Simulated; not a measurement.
Molecular dynamics of GaSiH4SF (part 1 of 2)

- system: GaSiH4SF
- method: RKS PBE/6-31G*

The geometry comes from this level: PBE0-D4/def2-TZVP. Figures and captions count atoms from 1; the log counts them from 0 in places.

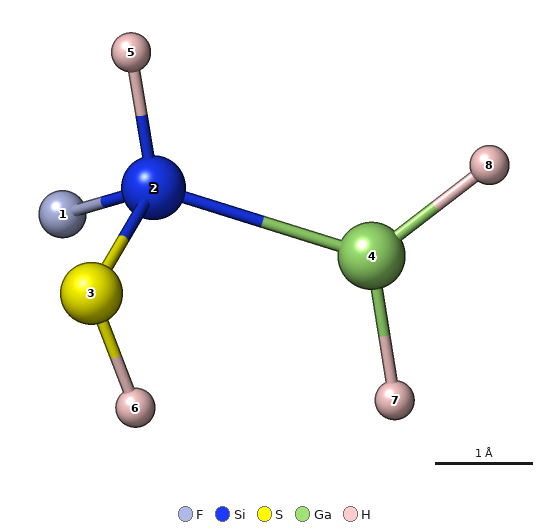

The input geometry (ball-and-stick view, seen at a tilt; atoms are numbered from 1 in the order of the input). Sticks mark near contacts.

**Input file**
```yaml
crystal:
  periodic: [false, false, false]
  atoms:
    - {symbol: F, position_ang: [-0.794141, 2.029638, 0.476548]}
    - {symbol: Si, position_ang: [0.244809, 0.961881, -0.127008]}
    - {symbol: S, position_ang: [1.732048, 0.414161, 1.305328]}
    - {symbol: Ga, position_ang: [-0.840034, -1.097515, -0.741812]}
    - {symbol: H, position_ang: [1.038861, 1.672622, -1.160753]}
    - {symbol: H, position_ang: [0.920296, -0.370894, 2.035206]}
    - {symbol: H, position_ang: [-1.650357, -1.860324, 0.368318]}
    - {symbol: H, position_ang: [-0.651491, -1.749579, -2.155828]}
basis:
  gaussian: {orbitals: "6-31G*"}
hamiltonian: {xc: {name: PBE}}
md: {timestep: 0.5 fs, n_steps: 30, ensemble: nve, temperature: 1000, initial_velocities: maxwell_boltzmann, seed: 402}
```

Run on 4 threads of Intel Xeon, 15 GiB of memory available, shared host.

Launched with:
```bash
dft run in.yaml --threads 4 --pin off --events-out ev --progress --plain --max-ram 10444MiB
```

**What the program printed**
```
Functional definition: PBE
  name "PBE"
  cite "Perdew, Burke & Ernzerhof, Phys. Rev. Lett. 77, 3865 (1996) doi:10.1103/PhysRevLett.77.3865"
  parent pbe
  parameter kappa = 0.804
  parameter beta = 0.06672455060314922
  exchange = pbe_x(kappa = kappa, mu = beta*pi^2/3)
  correlation = pbe_c(beta = beta)
1116 factors; their error is unknown
mean field evaluation 1: about -73844.4264 eV, gradient 4.1e1 eV
mean field evaluation 2: about -73838.5119 eV, gradient 7.7e1 eV
mean field evaluation 4: about -73846.9610 eV, gradient 4.1e0 eV
mean field evaluation 8: about -73846.9246 eV, gradient 1.3e-1 eV
mean field evaluation 16: about -73846.9246 eV, gradient 2.5e-5 eV
mean field -73846.92459110 eV, -2713.8244234795 hartree, gradient 2.5e-5 eV, S^2 0.000000; 0 other end points of the search recorded, 0 dependent functions left out
the calculation of the forces begins
reference -73846.92464443 eV, -2713.8244254395 hartree; 37, 37 occupied and 59, 59 virtual orbitals, 1116 factors
md step     0: t =     0.00 fs  T =  1000.0 K  F+E_penalty+E_count = -73846.92459110 eV  E_kin = 0.775560 eV  conserved = -73846.14903110 eV  (26 SCF iters)
these checks for a lower state are left out or cut short: starts, cluster_reference, orbital_swaps, neighbouring_geometries, increment
1116 factors; their error is unknown
mean field -73846.90545667 eV, -2713.8237203023 hartree, gradient 8.1e-6 eV, S^2 0.000000; 0 other end points of the search recorded, 0 dependent functions left out
the calculation of the forces begins
reference -73846.90551004 eV, -2713.8237222634 hartree; 37, 37 occupied and 59, 59 virtual orbitals, 1116 factors
md step     1: t =     0.50 fs  T =   975.5 K  F+E_penalty+E_count = -73846.90545667 eV  E_kin = 0.756541 eV  conserved = -73846.14891611 eV  (28 SCF iters)
[... from here on the SCF iterations and repeated set-up lines of each step are left out, up to the last step ...]
md step     2: t =     1.00 fs  T =   933.1 K  F+E_penalty+E_count = -73846.87231594 eV  E_kin = 0.723707 eV  conserved = -73846.14860904 eV  (28 SCF iters)
md step     3: t =     1.50 fs  T =   879.5 K  F+E_penalty+E_count = -73846.83022477 eV  E_kin = 0.682082 eV  conserved = -73846.14814261 eV  (28 SCF iters)
md step     4: t =     2.00 fs  T =   823.9 K  F+E_penalty+E_count = -73846.78659848 eV  E_kin = 0.638983 eV  conserved = -73846.14761594 eV  (28 SCF iters)
md step     5: t =     2.50 fs  T =   776.9 K  F+E_penalty+E_count = -73846.74967234 eV  E_kin = 0.602500 eV  conserved = -73846.14717189 eV  (27 SCF iters)
md step     6: t =     3.00 fs  T =   747.1 K  F+E_penalty+E_count = -73846.72633488 eV  E_kin = 0.579390 eV  conserved = -73846.14694504 eV  (27 SCF iters)
md step     7: t =     3.50 fs  T =   739.0 K  F+E_penalty+E_count = -73846.72010893 eV  E_kin = 0.573108 eV  conserved = -73846.14700135 eV  (27 SCF iters)
md step     8: t =     4.00 fs  T =   751.5 K  F+E_penalty+E_count = -73846.73015450 eV  E_kin = 0.582846 eV  conserved = -73846.14730842 eV  (27 SCF iters)
md step     9: t =     4.50 fs  T =   778.8 K  F+E_penalty+E_count = -73846.75173205 eV  E_kin = 0.603975 eV  conserved = -73846.14775715 eV  (28 SCF iters)
md step    10: t =     5.00 fs  T =   811.8 K  F+E_penalty+E_count = -73846.77784089 eV  E_kin = 0.629629 eV  conserved = -73846.14821169 eV  (28 SCF iters)
md step    11: t =     5.50 fs  T =   841.6 K  F+E_penalty+E_count = -73846.80126388 eV  E_kin = 0.652699 eV  conserved = -73846.14856527 eV  (28 SCF iters)
md step    12: t =     6.00 fs  T =   860.6 K  F+E_penalty+E_count = -73846.81622591 eV  E_kin = 0.667460 eV  conserved = -73846.14876547 eV  (28 SCF iters)
md step    13: t =     6.50 fs  T =   864.5 K  F+E_penalty+E_count = -73846.81926970 eV  E_kin = 0.670460 eV  conserved = -73846.14880923 eV  (28 SCF iters)
md step    14: t =     7.00 fs  T =   851.8 K  F+E_penalty+E_count = -73846.80937605 eV  E_kin = 0.660652 eV  conserved = -73846.14872401 eV  (28 SCF iters)
md step    15: t =     7.50 fs  T =   824.0 K  F+E_penalty+E_count = -73846.78758754 eV  E_kin = 0.639038 eV  conserved = -73846.14854948 eV  (28 SCF iters)
md step    16: t =     8.00 fs  T =   784.1 K  F+E_penalty+E_count = -73846.75642293 eV  E_kin = 0.608099 eV  conserved = -73846.14832412 eV  (28 SCF iters)
md step    17: t =     8.50 fs  T =   736.5 K  F+E_penalty+E_count = -73846.71928878 eV  E_kin = 0.571210 eV  conserved = -73846.14807848 eV  (28 SCF iters)
md step    18: t =     9.00 fs  T =   686.2 K  F+E_penalty+E_count = -73846.67998822 eV  E_kin = 0.532152 eV  conserved = -73846.14783573 eV  (27 SCF iters)
md step    19: t =     9.50 fs  T =   637.9 K  F+E_penalty+E_count = -73846.64233676 eV  E_kin = 0.494722 eV  conserved = -73846.14761467 eV  (28 SCF iters)
md step    20: t =    10.00 fs  T =   596.2 K  F+E_penalty+E_count = -73846.60985097 eV  E_kin = 0.462421 eV  conserved = -73846.14742950 eV  (28 SCF iters)
md step    21: t =    10.50 fs  T =   565.0 K  F+E_penalty+E_count = -73846.58548470 eV  E_kin = 0.438189 eV  conserved = -73846.14729541 eV  (28 SCF iters)
md step    22: t =    11.00 fs  T =   546.9 K  F+E_penalty+E_count = -73846.57138242 eV  E_kin = 0.424157 eV  conserved = -73846.14722559 eV  (28 SCF iters)
md step    23: t =    11.50 fs  T =   543.4 K  F+E_penalty+E_count = -73846.56866726 eV  E_kin = 0.421438 eV  conserved = -73846.14722915 eV  (28 SCF iters)
md step    24: t =    12.00 fs  T =   554.4 K  F+E_penalty+E_count = -73846.57729197 eV  E_kin = 0.429982 eV  conserved = -73846.14731000 eV  (28 SCF iters)
md step    25: t =    12.50 fs  T =   578.3 K  F+E_penalty+E_count = -73846.59598400 eV  E_kin = 0.448519 eV  conserved = -73846.14746496 eV  (28 SCF iters)
md step    26: t =    13.00 fs  T =   612.0 K  F+E_penalty+E_count = -73846.62230901 eV  E_kin = 0.474626 eV  conserved = -73846.14768317 eV  (28 SCF iters)
md step    27: t =    13.50 fs  T =   651.0 K  F+E_penalty+E_count = -73846.65286036 eV  E_kin = 0.504914 eV  conserved = -73846.14794648 eV  (29 SCF iters)
md step    28: t =    14.00 fs  T =   690.3 K  F+E_penalty+E_count = -73846.68357068 eV  E_kin = 0.535343 eV  conserved = -73846.14822768 eV  (29 SCF iters)
md step    29: t =    14.50 fs  T =   724.2 K  F+E_penalty+E_count = -73846.71015316 eV  E_kin = 0.561661 eV  conserved = -73846.14849182 eV  (28 SCF iters)
these checks for a lower state are left out or cut short: starts, cluster_reference, orbital_swaps, neighbouring_geometries, increment
1116 factors; their error is unknown
mean field -73846.72867185 eV, -2713.8172235799 hartree, gradient 2.5e-5 eV, S^2 0.000000; 0 other end points of the search recorded, 0 dependent functions left out
the calculation of the forces begins
reference -73846.72872529 eV, -2713.8172255440 hartree; 37, 37 occupied and 59, 59 virtual orbitals, 1116 factors
1116 factors; their error is unknown
mean field evaluation 256: about -73846.7287 eV, gradient 1.6e-3 eV
mean field -73846.72867185 eV, -2713.8172235799 hartree, gradient 2.4e-5 eV, S^2 0.000000; 1 other end points of the search recorded, 0 dependent functions left out
the calculation of the forces begins
reference -73846.72872529 eV, -2713.8172255440 hartree; 37, 37 occupied and 59, 59 virtual orbitals, 1116 factors
md step    30: t =    15.00 fs  T =   747.8 K  F+E_penalty+E_count = -73846.72867185 eV  E_kin = 0.579977 eV  conserved = -73846.14869493 eV  (27 SCF iters)
```

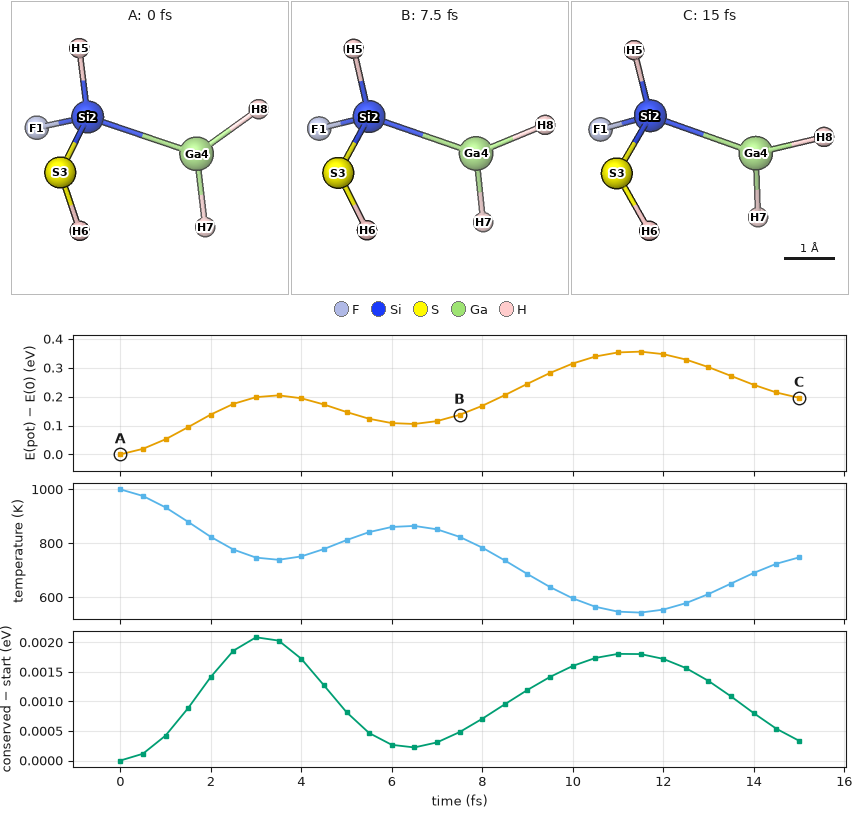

Frames of the molecular dynamics (ball-and-stick, seen at a tilt) above the curves, on which the letters mark them. The trajectory kept here has 31 frames over 15 fs. The temperature starts at 1000 K, ranges from 543 to 1000 K and averages 655 K over the second half. The potential energy ends 0.196 eV above its first value. The conserved quantity stays within 0.0021 eV. After an unweighted best fit of the last frame on the first, the root-mean-square displacement is 0.37 Å, and H8 has moved furthest (0.61 Å).

```
Total energy: -73846.72872529 eV, -2713.8172255440 hartree
Atom 0 at    -0.860607     1.949749     0.477743 Å, force     0.081811    -0.038473    -0.193605 eV/Å
Atom 1 at     0.245554     0.926851    -0.173001 Å, force     0.896995     0.626185     1.054429 eV/Å
Atom 2 at     1.811132     0.444110     1.357601 Å, force    -0.755837    -0.283350    -0.563544 eV/Å
Atom 3 at    -0.862454    -1.070458    -0.752310 Å, force    -0.497067    -1.381692     0.266342 eV/Å
Atom 4 at     1.169325     1.714972    -1.051876 Å, force    -0.207820     0.030708    -0.228562 eV/Å
Atom 5 at     1.179311    -0.616562     1.951560 Å, force     0.073204     0.208604     0.036089 eV/Å
Atom 6 at    -2.161356    -1.493105     0.206899 Å, force     0.629567     0.307189    -0.553157 eV/Å
Atom 7 at    -0.262497    -2.255842    -1.697141 Å, force    -0.220853     0.530829     0.182009 eV/Å
Dipole moment:    -0.142757    -0.231125    -0.272547 e Å
```

**Trajectory as extended XYZ (Å, eV, eV/Å), 31 frames, from step=0 to step=30**
```
8
Properties=species:S:1:pos:R:3:forces:R:3 step=0 time_fs=0.0 energy=-73846.92459 temperature=1000.0
F    -0.7941    2.0296    0.4765   -0.6718   0.6693   0.3745
Si    0.2448    0.9619   -0.1270    0.1451  -0.5218  -0.4433
S     1.7320    0.4142    1.3053    0.5219   0.0740  -0.0025
Ga   -0.8400   -1.0975   -0.7418    0.0860   0.1182   0.0087
H     1.0389    1.6726   -1.1608    0.2054   0.0978  -0.2029
H     0.9203   -0.3709    2.0352   -0.2121  -0.2516   0.2993
H    -1.6504   -1.8603    0.3683   -0.0938  -0.1002   0.1366
H    -0.6515   -1.7496   -2.1558    0.0193  -0.0857  -0.1703
8
Properties=species:S:1:pos:R:3:forces:R:3 step=1 time_fs=0.5 energy=-73846.90546 temperature=975.5
F    -0.7948    2.0255    0.4758   -0.7346   0.7272   0.4025
Si    0.2437    0.9615   -0.1288    0.0456  -0.7825  -0.1171
S     1.7352    0.4155    1.3072    0.3690  -0.0064   0.0238
Ga   -0.8409   -1.0965   -0.7421    0.1720   0.2342   0.0022
H     1.0368    1.6636   -1.1356    0.4278   0.3188  -0.5319
H     0.9217   -0.3832    2.0290   -0.1246  -0.1803   0.2452
H    -1.6595   -1.8447    0.3514   -0.2036  -0.1801   0.2899
H    -0.6400   -1.7697   -2.1324    0.0484  -0.1310  -0.3145
8
Properties=species:S:1:pos:R:3:forces:R:3 step=2 time_fs=1.0 energy=-73846.87232 temperature=933.1
F    -0.7955    2.0214    0.4752   -0.7930   0.7805   0.4276
Si    0.2426    0.9611   -0.1307   -0.0670  -1.0414   0.2089
S     1.7383    0.4169    1.3090    0.2060  -0.1017   0.0601
Ga   -0.8417   -1.0955   -0.7424    0.2584   0.3436  -0.0149
H     1.0357    1.6554   -1.1118    0.6583   0.5438  -0.8584
H     0.9228   -0.3959    2.0234   -0.0258  -0.0948   0.1822
H    -1.6691   -1.8295    0.3353   -0.3154  -0.2551   0.4379
H    -0.6283   -1.7900   -2.1097    0.0785  -0.1750  -0.4433
8
Properties=species:S:1:pos:R:3:forces:R:3 step=3 time_fs=1.5 energy=-73846.83022 temperature=879.5
F    -0.7963    2.0174    0.4746   -0.8465   0.8286   0.4495
Si    0.2415    0.9606   -0.1325   -0.1737  -1.2804   0.5105
S     1.7415    0.4183    1.3108    0.0398  -0.2056   0.1003
Ga   -0.8425   -1.0944   -0.7426    0.3410   0.4378  -0.0422
H     1.0362    1.6485   -1.0900    0.8771   0.7554  -1.1575
H     0.9239   -0.4089    2.0183    0.0777  -0.0014   0.1163
H    -1.6794   -1.8150    0.3201   -0.4233  -0.3207   0.5732
H    -0.6165   -1.8108   -2.0880    0.1079  -0.2136  -0.5500
8
Properties=species:S:1:pos:R:3:forces:R:3 step=4 time_fs=2.0 energy=-73846.78660 temperature=823.9
F    -0.7972    2.0135    0.4740   -0.8944   0.8711   0.4681
Si    0.2403    0.9600   -0.1343   -0.2510  -1.4786   0.7604
S     1.7446    0.4197    1.3127   -0.1229  -0.3113   0.1388
Ga   -0.8434   -1.0934   -0.7429    0.4151   0.5078  -0.0779
H     1.0387    1.6434   -1.0710    1.0602   0.9327  -1.4015
H     0.9252   -0.4219    2.0134    0.1792   0.0935   0.0528
H    -1.6908   -1.8012    0.3064   -0.5209  -0.3725   0.6880
H    -0.6044   -1.8322   -2.0677    0.1348  -0.2428  -0.6286
8
Properties=species:S:1:pos:R:3:forces:R:3 step=5 time_fs=2.5 energy=-73846.74967 temperature=776.9
F    -0.7982    2.0097    0.4735   -0.9364   0.9075   0.4831
Si    0.2392    0.9593   -0.1360   -0.2742  -1.6152   0.9336
S     1.7478    0.4210    1.3145   -0.2765  -0.4128   0.1710
Ga   -0.8442   -1.0923   -0.7432    0.4755   0.5454  -0.1193
H     1.0439    1.6405   -1.0553    1.1827   1.0554  -1.5647
H     0.9268   -0.4346    2.0086    0.2732   0.1844  -0.0039
H    -1.7034   -1.7883    0.2942   -0.6012  -0.4062   0.7752
H    -0.5919   -1.8541   -2.0489    0.1569  -0.2586  -0.6749
8
Properties=species:S:1:pos:R:3:forces:R:3 step=6 time_fs=3.0 energy=-73846.72633 temperature=747.1
F    -0.7994    2.0060    0.4731   -0.9719   0.9376   0.4945
Si    0.2380    0.9584   -0.1377   -0.2235  -1.6743   1.0129
S     1.7509    0.4223    1.3164   -0.4165  -0.5049   0.1932
Ga   -0.8449   -1.0912   -0.7435    0.5175   0.5440  -0.1625
H     1.0518    1.6401   -1.0434    1.2244   1.1079  -1.6296
H     0.9292   -0.4469    2.0039    0.3553   0.2664  -0.0505
H    -1.7175   -1.7763    0.2840   -0.6580  -0.4187   0.8288
H    -0.5791   -1.8766   -2.0317    0.1726  -0.2580  -0.6867
8
Properties=species:S:1:pos:R:3:forces:R:3 step=7 time_fs=3.5 energy=-73846.72011 temperature=739.0
F    -0.8006    2.0025    0.4727   -1.0006   0.9611   0.5021
Si    0.2368    0.9574   -0.1392   -0.0891  -1.6491   0.9944
S     1.7540    0.4236    1.3183   -0.5395  -0.5832   0.2029
Ga   -0.8457   -1.0901   -0.7438    0.5376   0.4999  -0.2036
H     1.0627    1.6424   -1.0354    1.1753   1.0833  -1.5914
H     0.9324   -0.4586    1.9990    0.4221   0.3354  -0.0850
H    -1.7331   -1.7654    0.2757   -0.6862  -0.4087   0.8453
H    -0.5659   -1.8997   -2.0161    0.1804  -0.2388  -0.6647
8
Properties=species:S:1:pos:R:3:forces:R:3 step=8 time_fs=4.0 energy=-73846.73015 temperature=751.5
F    -0.8020    1.9990    0.4724   -1.0222   0.9777   0.5058
Si    0.2356    0.9563   -0.1407    0.1258  -1.5434   0.8880
S     1.7571    0.4248    1.3202   -0.6432  -0.6444   0.1987
Ga   -0.8464   -1.0890   -0.7441    0.5334   0.4128  -0.2391
H     1.0764    1.6473   -1.0311    1.0380   0.9856  -1.4598
H     0.9365   -0.4695    1.9939    0.4716   0.3887  -0.1060
H    -1.7504   -1.7554    0.2694   -0.6829  -0.3763   0.8241
H    -0.5523   -1.9234   -2.0021    0.1795  -0.2006  -0.6118
```

Timing: the run behind this (8 atoms in its input) took 23 s (wall time) on 4 threads of Intel Xeon Platinum 8488C. The machine was shared, and the program was a development build.
